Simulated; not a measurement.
# V_F (0) in a 80-atom cell of BaLiF3 (Pm-3m)

How does the lattice of BaLiF3 (Pm-3m) respond to V_F at charge 0, and which states lie at the filling edge? The model is a cell of 80 host atoms with 1 F taken out.

Main program and level: unnamed code; plane-wave PAW DFT, PBEsol; relaxation and single points of a defect supercell.

## (1) Set-up

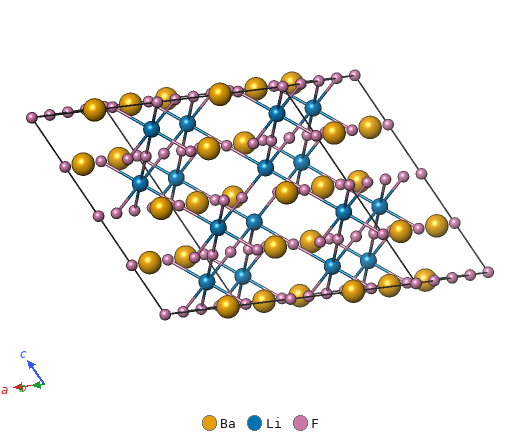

The cell as given, from a free direction (barium orange, lithium blue, fluorine pink). Some periodic images of atoms are drawn too.

The cell holds 79 atoms: 16 Ba, 16 Li and 47 F. Cell: a = 11.197 Å, b = 11.197 Å, c = 11.197 Å, α = 60.0°, β = 60.0°, γ = 60.0°. It derives from BaLiF3 (space group Pm-3m). Nearest the centre at fractional (0.500, 0.250, 0.750): Li53 at 1.98 Å, Li14 at 1.98 Å, F49 at 2.80 Å, F40 at 2.80 Å, Ba41 at 2.80 Å, F57 at 2.80 Å, F76 at 2.80 Å, Ba70 at 2.80 Å.

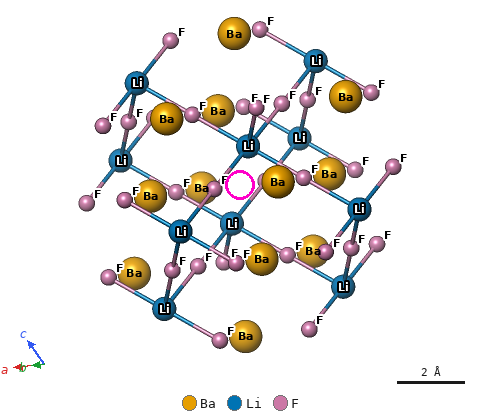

The atoms within 5 Å of the centre. A ring marks the centre wherever it is empty.

Structure file:

```xyz
79
Lattice="0.0000 7.9172 7.9172 7.9172 0.0000 7.9172 7.9172 7.9172 0.0000" Properties=species:S:1:pos:R:3 pbc="T T T"
Ba    0.0000    0.0000    0.0000
Ba    3.9586    3.9586    3.9586
Li    1.9793    1.9793    1.9793
Li    5.9379    5.9379    5.9379
F     3.9586    1.9793    1.9793
F     0.0000    1.9793    1.9793
F     1.9793    1.9793    0.0000
F     1.9793    1.9793    3.9586
F     1.9793    0.0000    1.9793
F     1.9793    3.9586    1.9793
Ba    3.9586    3.9586    0.0000
Ba    7.9172    7.9172    3.9586
Li    5.9379    5.9379    1.9793
Li    9.8965    9.8965    5.9379
F     7.9172    5.9379    1.9793
F     3.9586    5.9379    1.9793
F     5.9379    5.9379    0.0000
F     5.9379    5.9379    3.9586
F     5.9379    3.9586    1.9793
F     5.9379    7.9172    1.9793
Ba    3.9586    0.0000    3.9586
Ba    7.9172    3.9586    7.9172
Li    5.9379    1.9793    5.9379
Li    9.8965    5.9379    9.8965
F     7.9172    1.9793    5.9379
F     3.9586    1.9793    5.9379
F     5.9379    1.9793    3.9586
F     5.9379    1.9793    7.9172
F     5.9379    0.0000    5.9379
F     5.9379    3.9586    5.9379
Ba    7.9172    3.9586    3.9586
Ba   11.8758    7.9172    7.9172
Li    9.8965    5.9379    5.9379
Li   13.8551    9.8965    9.8965
F    11.8758    5.9379    5.9379
F     7.9172    5.9379    5.9379
F     9.8965    5.9379    3.9586
F     9.8965    5.9379    7.9172
F     9.8965    3.9586    5.9379
F     9.8965    7.9172    5.9379
Ba    0.0000    3.9586    3.9586
Ba    3.9586    7.9172    7.9172
Li    1.9793    5.9379    5.9379
Li    5.9379    9.8965    9.8965
F     3.9586    5.9379    5.9379
F     0.0000    5.9379    5.9379
F     1.9793    5.9379    3.9586
F     1.9793    5.9379    7.9172
F     1.9793    3.9586    5.9379
F     1.9793    7.9172    5.9379
Ba    3.9586    7.9172    3.9586
Ba    7.9172   11.8758    7.9172
Li    5.9379    9.8965    5.9379
Li    9.8965   13.8551    9.8965
F     3.9586    9.8965    5.9379
F     5.9379    9.8965    3.9586
F     5.9379    9.8965    7.9172
F     5.9379    7.9172    5.9379
F     5.9379   11.8758    5.9379
Ba    3.9586    3.9586    7.9172
Ba    7.9172    7.9172   11.8758
Li    5.9379    5.9379    9.8965
Li    9.8965    9.8965   13.8551
F     7.9172    5.9379    9.8965
F     3.9586    5.9379    9.8965
F     5.9379    5.9379    7.9172
F     5.9379    5.9379   11.8758
F     5.9379    3.9586    9.8965
F     5.9379    7.9172    9.8965
Ba    7.9172    7.9172    7.9172
Ba   11.8758   11.8758   11.8758
Li    9.8965    9.8965    9.8965
Li   13.8551   13.8551   13.8551
F    11.8758    9.8965    9.8965
F     7.9172    9.8965    9.8965
F     9.8965    9.8965    7.9172
F     9.8965    9.8965   11.8758
F     9.8965    7.9172    9.8965
F     9.8965   11.8758    9.8965
```

Screening for the image-charge correction: ε∞ = 2.69, ε0 = 15.66, from a response run on this crystal (DFPT, PBEsol) at that run's own cell.

The cell's shortest repeat is 11.2 Å.

The total moment is held at 1 μB.

## (2) Relaxing the atoms, PBEsol

Random displacements of about 0.05 Å break the site symmetry at the start, so that the relaxation can reach a distorted minimum if there is one. Forces are taken at one point at (¼, ¼, ¼). The electron count is odd, so at least one spin is unpaired; this run locks the moment at 1 μB.

Contents of q0_M1.relax/input.yaml:

```yaml
crystal:
  lattice:
    - [0.0, 3.95861044, 3.95861044]
    - [3.95861044, 0.0, 3.95861044]
    - [3.95861044, 3.95861044, 0.0]
  atoms:
    - { symbol: Ba, position: [0.0, 0.0, 0.0] }
    - { symbol: Ba, position: [0.5, 0.5, 0.5] }
    - { symbol: Li, position: [0.25, 0.25, 0.25] }
    - { symbol: Li, position: [0.75, 0.75, 0.75] }
    - { symbol: F, position: [0.0, 0.5, 0.5] }
    - { symbol: F, position: [0.5, 0.0, 0.0] }
    - { symbol: F, position: [0.0, 0.0, 0.5] }
    - { symbol: F, position: [0.5, 0.5, 0.0] }
    - { symbol: F, position: [0.0, 0.5, 0.0] }
    - { symbol: F, position: [0.5, 0.0, 0.5] }
  supercell: [2, 2, 2]
  defects: [{ vacancy: 54 }]
basis:
  ecutwfc: 420
  xc_grid: 2
hamiltonian:
  xc: pbesol
kpoints:
  mp_grid: { grid: [1, 1, 1], shift: [0.25, 0.25, 0.25] }
magnetization:
  spin_polarized: true
  initial_magnetization: 1
  spin_locking: { lock_magnetization: hard }
scf:
  occupations: { method: fixed }
  max_iter: 80
output:
  forces: true
  charged_corrections: { epsilon: 2.69, static_epsilon: 15.66 }
relax:
  f_tol: 0.02
  max_steps: 80
  random_displacement: { amplitude: 0.05, seed: 3327 }
checkpoint:
  write: "../q0_M1.relax.run"
  compress: false
  write_wavefunctions: true
  write_every: 100000
```

Run with:

```
dft run input.yaml --threads 4 --pin off --max-ram 7536MiB --backend cpu --events-out ev --progress --plain --runs-dir out
```

Numbers of over 12 decimals in the logs are rounded to 6 here.

Output:

```text
[... repeated set-up lines and file paths are left out, and long positions are rounded to six places ...]
Engine: dft, x86_64-unknown-linux-gnu
Pseudopotentials: kind: paw
Pseudopotential: Ba, paw, valence charge 10, recommended cutoff 420 eV (normal), Ba.paw
Pseudopotential: Li, paw, valence charge 3, recommended cutoff 420 eV (normal), Li.paw
Pseudopotential: F, paw, valence charge 7, recommended cutoff 420 eV (normal), F.paw
Functional definition: PBEsol
  exchange = pbesol_x
  correlation = pbesol_c
Crystal: 79 atoms, lattice volume = 992.541 Å³
Basis set: ecut = 420 eV, 19579 PW (Γ), exchange–correlation on 150×150×150 points (8 copies of the dense FFT grid, shifted against one another)
Bands: 348, of which v1, the nominal top of the filled ones, is band 269 counted from 1 (268 counted from 0)
Symmetry: 1 space group operations
k-points: 1
Non-local potential: Ba, projectors of the file, l = 0: 3, l = 1: 2, l = 2: 2, l = 3: 2
Non-local potential: Li, projectors of the file, l = 0: 3, l = 1: 2, l = 2: 1
Non-local potential: F, projectors of the file, l = 0: 2, l = 1: 2, l = 2: 1
PAW form: soft (Blöchl's): semilocal exchange-correlation on the pseudo side does not see the compensation charge
PAW frozen core: Ba, regenerated for the run's functional, and the local potential with it (the file was generated under x = pbe(κ = 0.804, μ = 0.219515), c = pbe(β = 0.066725))
PAW frozen core: F, regenerated for the run's functional, and the local potential with it (the file was generated under x = pbe(κ = 0.804, μ = 0.219515), c = pbe(β = 0.066725))
PAW one-centre angular grid: Ba, 194 points (default); XC on 64 Gauss nodes
PAW one-centre angular grid: Li, 110 points (default); XC on 64 Gauss nodes
PAW one-centre angular grid: F, 110 points (default); XC on 64 Gauss nodes
Initial density: superposition of atomic densities (chi_scale 0.1, normalization cell, long waves kept (reshape's long-wave potential 0.27 eV rms))
Starting moments: Σ|m| = 1 μB on 79 of 79 sites
Initial wavefunctions: pseudopotential atomic-orbital guess
Functional: x = pbesol(κ = 0.804, μ = 0.123457), c = pbesol(β = 0.046)
SCF iter   1: F=—  HF=-134863.872022 eV  |F-HF|=—  |Δ(HF+E_count)|=         —  Δρ=7.17e-2 (↑7.17e-2 ↓7.08e-2)  dr2=1.84e2  dr2_m=5.75e-2  M=1.000 μB ∫|m|=1.051 μB  β_m=0.30  ethr=3.10e-3  ⟨swp⟩=6.0  Hψ=2502  notcnv=0  defer=154
preconditioner: auto → Resta (q_TF=auto, 2.463 Å⁻¹)  ε∞=4.2  [insulator: Δε(μ)=1.539 eV  Ē_g=14.274 eV  n_scr=258 (ndim 8)  ℏωp=25.6 eV  f_vac=0.000  ε∞_Penn≈4.2]
spin=Collinear: Resta preconditioning applied to the charge; magnetization (m = ρ↑ − ρ↓) channel mixes plain (no charge-response kernel on spin).
SCF iter   2: F=—  HF=-134823.072744 eV  |F-HF|=—  |Δ(HF+E_count)|=    4.08e1  Δρ=2.19e-2 (↑2.19e-2 ↓2.14e-2)  dr2=2.94e1  dr2_m=3.67e-2  M=1.000 μB ∫|m|=1.043 μB  β_m=0.37  ethr=3.10e-3  ⟨swp⟩=3.0  Hψ=1209  notcnv=0  defer=154
SCF iter   3: F=—  HF=-134816.088640 eV  |F-HF|=—  |Δ(HF+E_count)|=    6.98e0  Δρ=1.05e-2 (↑1.03e-2 ↓1.05e-2)  dr2=7.14e0  dr2_m=1.26e-2  M=1.000 μB ∫|m|=1.044 μB  β_m=0.68  ethr=3.10e-3  ⟨swp⟩=3.5  Hψ=980  notcnv=0  defer=154
SCF iter   4: F=—  HF=-134813.731926 eV  |F-HF|=—  |Δ(HF+E_count)|=    2.36e0  Δρ=2.98e-3 (↑2.90e-3 ↓2.98e-3)  dr2=2.26e-1  dr2_m=2.51e-4  M=1.000 μB ∫|m|=1.032 μB  β_m=0.81  ethr=1.33e-3  ⟨swp⟩=5.0  Hψ=1247  notcnv=0  defer=155
SCF iter   5: F=—  HF=-134813.754412 eV  |F-HF|=—  |Δ(HF+E_count)|=   2.25e-2  Δρ=1.82e-3 (↑1.82e-3 ↓1.79e-3)  dr2=7.43e-2  dr2_m=2.44e-5  M=1.000 μB ∫|m|=1.022 μB  β_m=0.68  ethr=4.21e-5  ⟨swp⟩=4.0  Hψ=1062  notcnv=0  defer=155
SCF iter   6: F=—  HF=-134813.739585 eV  |F-HF|=—  |Δ(HF+E_count)|=   1.48e-2  Δρ=3.14e-4 (↑3.14e-4 ↓3.07e-4)  dr2=3.48e-3  dr2_m=5.56e-6  M=1.000 μB ∫|m|=1.020 μB  β_m=0.83  ethr=1.38e-5  ⟨swp⟩=3.0  Hψ=1027  notcnv=0  defer=155
SCF iter   7: F=—  HF=-134813.740267 eV  |F-HF|=—  |Δ(HF+E_count)|=   6.81e-4  Δρ=6.20e-5 (↑6.20e-5 ↓6.11e-5)  dr2=1.75e-4  dr2_m=5.17e-7  M=1.000 μB ∫|m|=1.021 μB  β_m=0.92  ethr=6.47e-7  ⟨swp⟩=3.5  Hψ=1151  notcnv=0  defer=155
SCF iter   8: F=—  HF=-134813.740266 eV  |F-HF|=—  |Δ(HF+E_count)|=   9.55e-7  Δρ=3.65e-5 (↑3.63e-5 ↓3.65e-5)  dr2=3.35e-5  dr2_m=9.52e-9  M=1.000 μB ∫|m|=1.021 μB  β_m=0.84  ethr=3.26e-8  ⟨swp⟩=2.5  Hψ=1017  notcnv=0  defer=155
SCF iter   9: F=-134813.740255 eV  HF=-134813.740260 eV  |F-HF|=5.01e-6  |Δ(HF+E_count)|=   6.24e-6  Δρ=1.70e-5 (↑1.70e-5 ↓1.70e-5)  dr2=7.64e-6  dr2_m=1.95e-9  M=1.000 μB ∫|m|=1.021 μB  ethr=1.86e-9  ⟨swp⟩=4.0  Hψ=1780  notcnv=0
SCF 1 converged in 9 iterations: F = -134813.740255 eV  dr2 = 7.64e-6
  greatest PAW one-centre occupation: 1.000 electrons in one spin orbital (limit 2), on the Li atom at site 22 (counted from 0), in its partial waves of l = 0
relax step   1: F+E_penalty+E_count = -134813.74025465 eV  Δ(F+E_penalty+E_count) = +0.000e0 eV  max|allowed force component| = 4.742e-1 eV/Å  Δτ_max = 0.0000 Å  (9 SCF iters, dr2 threshold 1.00e-5 eV, accepted)
[... the SCF cycles and remarks between the steps are left out from here to the last step ...]
relax step   2: F+E_penalty+E_count = -134813.23726018 eV  Δ(F+E_penalty+E_count) = +5.030e-1 eV  max|allowed force component| = 1.185e0 eV/Å  Δτ_max = 0.1949 Å  (8 SCF iters, dr2 threshold 1.41e-5 eV, rejected (line search))
relax step   3: F+E_penalty+E_count = -134814.17228940 eV  Δ(F+E_penalty+E_count) = -4.320e-1 eV  max|allowed force component| = 3.862e-2 eV/Å  Δτ_max = 0.0974 Å  (9 SCF iters, accepted)
SCF iter   1: F=—  HF=-134814.176671 eV  |F-HF|=—  |Δ(HF+E_count)|=         —  Δρ=5.61e-4 (↑5.61e-4 ↓5.48e-4)  dr2=5.26e-3  dr2_m=7.19e-6  M=1.000 μB ∫|m|=1.023 μB  β_m=0.30  ethr=5.27e-5  ⟨swp⟩=5.0  Hψ=1267  notcnv=0  defer=155
SCF iter   2: F=—  HF=-134814.176152 eV  |F-HF|=—  |Δ(HF+E_count)|=   5.19e-4  Δρ=3.92e-4 (↑3.92e-4 ↓3.84e-4)  dr2=2.57e-3  dr2_m=3.73e-6  M=1.000 μB ∫|m|=1.023 μB  β_m=0.64  ethr=9.79e-7  ⟨swp⟩=1.0  Hψ=718  notcnv=0  defer=155
SCF iter   3: F=—  HF=-134814.175742 eV  |F-HF|=—  |Δ(HF+E_count)|=   4.10e-4  Δρ=4.53e-5 (↑4.46e-5 ↓4.53e-5)  dr2=5.64e-5  dr2_m=4.43e-8  M=1.000 μB ∫|m|=1.023 μB  β_m=0.66  ethr=4.79e-7  ⟨swp⟩=2.0  Hψ=928  notcnv=0  defer=150
SCF iter   4: F=—  HF=-134814.176933 eV  |F-HF|=—  |Δ(HF+E_count)|=   1.19e-3  Δρ=2.03e-5 (↑2.01e-5 ↓2.03e-5)  dr2=1.20e-5  dr2_m=8.66e-9  M=1.000 μB ∫|m|=1.023 μB  β_m=0.70  ethr=1.05e-8  ⟨swp⟩=2.0  Hψ=1022  notcnv=0  defer=148
SCF iter   5: F=—  HF=-134814.176932 eV  |F-HF|=—  |Δ(HF+E_count)|=   3.90e-7  Δρ=3.68e-6 (↑3.66e-6 ↓3.68e-6)  dr2=6.13e-7  dr2_m=5.23e-10  M=1.000 μB ∫|m|=1.023 μB  β_m=0.82  ethr=2.23e-9  ⟨swp⟩=2.0  Hψ=832  notcnv=0  defer=148
SCF iter   6: F=-134814.176932 eV  HF=-134814.176932 eV  |F-HF|=1.12e-8  |Δ(HF+E_count)|=   1.91e-7  Δρ=1.53e-6 (↑1.51e-6 ↓1.53e-6)  dr2=5.27e-8  dr2_m=3.69e-11  M=1.000 μB ∫|m|=1.023 μB  ethr=1.86e-11  ⟨swp⟩=4.0  Hψ=2079  notcnv=0
SCF 4 converged in 6 iterations: F = -134814.176932 eV  dr2 = 5.27e-8
relax step   4: F+E_penalty+E_count = -134814.17693238 eV  Δ(F+E_penalty+E_count) = -4.643e-3 eV  max|allowed force component| = 8.304e-3 eV/Å  Δτ_max = 0.0162 Å  (6 SCF iters, accepted)
NSCF: frozen V_eff on 1 k-points
the band table was solved once a step of the walk had ended and its energy, with any forces and stress, was formed, with the checks that follow a solve (3163 applications of the Hamiltonian). They found nothing against the state; [...]
SCF converged after 6 iterations
Stability checked in part: among states of this total moment the steps that led to this state did not find it unstable. No probe was made; neither looks for a lower state of another moment (fixed_total_moment; see scf.lower_state_search)
Magnetization: 1.0000 μB (269.0000 up, 268.0000 down)
Absolute magnetization: 1.0263 μB (∫|ρ↑−ρ↓|, with the PAW one-centre terms)
Spin contamination: 0.0010 ħ² per cell (⟨S²⟩ above its minimum at these occupations)
Per-site moments (μB) at R_I (Å): [(0.000467509, 1.153461), (0.00059089, 1.151666), (0.000138331, 0.816197), [... 76 left out ...]
Free energy (F): -134814.176932 eV
Harris-Foulkes:  -134814.176932 eV  (|F-HF|=1.12e-8)
Internal energy: -134814.176932 eV  (E = F + TS)
E sigma→0 (E₀):  -134814.176932 eV
Fermi energy:    10.473103 (↑ 10.473103, ↓ 4.950814) eV
--- Per-component energies (eV) ---
  E_band       = -2292.523279
  E_kinetic    = 12808.719959
  E_local      = -30195.707782  (includes V_loc(G=0)·N_el)
  E_nonlocal   = 3870.600844
  E_hartree    = 11162.449865
  E_xc         = -6590.626202
  E_vxc        = -7229.524158  (∫ρ·V_xc dr)
  E_paw        = -91662.282099  (= ΣΔE_a)
  E_vpaw       = -3871.613415  (= ΣTr[D̂ρ^β])
  E_aug_tail   = 0.096605  (compensation charges beyond the density's cutoff)
  E_ewald      = -34211.845857
  E_core_change = 4.417734  (= ΣΔE_core)
  E_smearing   = -0.000000  (= −TS)
  E_closure    = 0.000000  (closes the sum)
  Σ components = -134814.176932   (vs F -134814.176932, Δ=0.00e0)
--- Forces (eV/Å), atoms counted from 1 ---
  atom   1  Ba     0.00035510     0.00271145    -0.00246849
  atom   2  Ba     0.00323350    -0.00048234     0.00019476
  [... 11 atoms left out ...]
  atom  14  Li     0.00219414     0.00025112     0.00153579
  [... 25 atoms left out ...]
  atom  40  F     -0.00287792     0.00014513    -0.00212466
  atom  41  Ba    -0.00148132     0.00280989     0.00015282
  [... 7 atoms left out ...]
  atom  49  F     -0.00830387     0.00155989     0.00151487
  [... 2 atoms left out ...]
  atom  52  Ba     0.00243613    -0.00291806     0.00042460
  atom  53  Li    -0.00061035     0.00054711    -0.00102813
  [... 3 atoms left out ...]
  atom  57  F      0.00357564    -0.00028580    -0.00101681
  [... 1 atom left out ...]
  atom  59  F      0.00149770     0.00030848    -0.00091272
  [... 10 atoms left out ...]
  atom  70  Ba    -0.00034333     0.00242817    -0.00245159
  [... 5 atoms left out ...]
  atom  76  F     -0.00449588    -0.00168614    -0.00091931
  [... 3 atoms left out ...]
  max |Σ_I F_I| component: 2.18e-5 eV/Å
--- Band table (eV) ---
  k-point 0 ↑: bands = ["-35.1532", "-35.1529", "-35.0693", "-35.0682", [... 340 left out ...] "16.0417", "16.2780", "16.3047", "16.3651"]
  k-point 0 ↓: bands = ["-35.1304", "-35.1301", "-35.0691", "-35.0681", [... 340 left out ...] "16.0606", "16.3347", "16.3630", "16.3783"]
--- Relaxed structure (4 steps of the walk, 3 accepted, 0 SCFs on fresh bases) ---
  F+E_penalty+E_count = -134814.17693238 eV   max|allowed force component| = 8.304e-3 eV/Å
  atoms:
    - { symbol: Ba, position: [0.000272, -0.000722, -7.957260624014346e-5] }
    - { symbol: Ba, position: [0.250224, 0.249044, 0.250310] }
    [... 11 atoms left out ...]
    - { symbol: Li, position: [0.371091, 0.378543, 0.879123] }
    [... 25 atoms left out ...]
    - { symbol: F, position: [0.251016, 0.498697, 0.750574] }
    - { symbol: Ba, position: [0.500230, -0.001788, 0.001055] }
    [... 7 atoms left out ...]
    - { symbol: F, position: [0.499394, 0.250157, -0.000673] }
    [... 2 atoms left out ...]
    - { symbol: Ba, position: [0.751525, 0.249274, 0.749864] }
    - { symbol: Li, position: [0.629543, 0.120111, 0.620589] }
    [... 3 atoms left out ...]
    - { symbol: F, position: [0.749651, 0.248556, 0.500502] }
    [... 1 atom left out ...]
    - { symbol: F, position: [0.749679, 0.000213, 0.749037] }
    [... 10 atoms left out ...]
    - { symbol: Ba, position: [0.500275, 0.500592, 0.498625] }
    [... 5 atoms left out ...]
    - { symbol: F, position: [0.499678, 0.498494, 0.750783] }
    [... 3 atoms left out ...]
```

The job ended after 1.7 min (4 threads of Intel Xeon Platinum 8124M at 3.00GHz (Skylake/Cascade Lake), shared host; peak memory 3.8 GiB).

Step by step:

```tsv
step	energy less that of the first step (eV)	largest force component (eV/Å)
1	0.0000	0.4742
2	0.5030	1.1851
3	-0.4320	0.0386
4	-0.4367	0.0083
```

Relaxation step 2 was tried and not accepted.

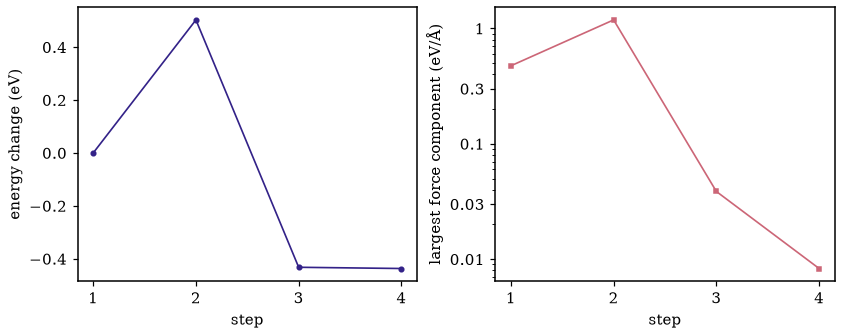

Energy and largest force along the relaxation.

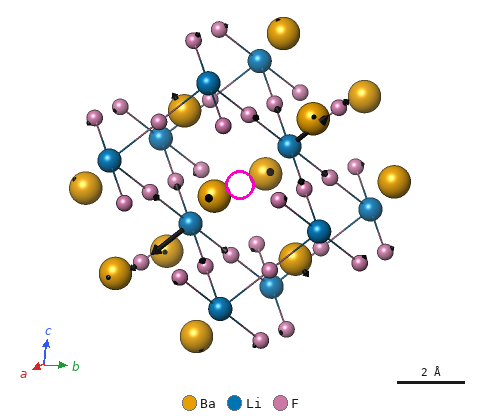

Displacements in the relaxation from the typed sites near the centre, exaggerated, the mean shift taken out; the longest in the cell stands for 0.07 Å. A ring marks the centre wherever it is empty.

The atoms that moved most (Å, from the sites as typed, ahead of the random displacement, the mean shift of all atoms taken out):

```tsv
atom	dx	dy	dz	length
Li53	-0.067	0.000	0.000	0.067
Li14	0.067	0.001	0.000	0.067
Ba70	0.000	-0.010	0.010	0.014
Ba52	-0.001	0.010	0.009	0.014
Ba41	0.000	0.009	-0.009	0.013
Ba12	0.000	-0.009	-0.009	0.013
F56	0.000	0.001	0.012	0.012
F58	-0.001	0.012	-0.001	0.012
```

The largest force component ends at 0.0083 eV/Å, within the tolerance of 0.02 eV/Å. The energy fell by 0.44 eV, counted from the randomly displaced start.

Neighbours of the ideal centre at the end:

```tsv
atom	distance (Å)
Li14	2.040
Li53	2.053
F76	2.785
F40	2.786
F49	2.789
F8	2.789
F57	2.794
F58	2.795
F59	2.796
F56	2.798
Ba70	2.810
Ba52	2.811
Ba12	2.813
Ba41	2.815
```

(Continued in part 2 of 2.)

[Logs are printed without paths, hosts, clocks, repeated set-up lines and the standing remarks that a program may print on its own settings, such as how far it seeks lower states.]

[Hosts, paths, dates, database ids (printed as entryN), source tags and the programs' standing remarks are cut or masked in the printed files.]

[A defect's name tells the site on which it was built; relaxed atoms can leave that site.]

[For some hosts the program warned that the k-mesh of the response run may be too coarse for force constants and the static dielectric constant; such warnings are not shown here.]
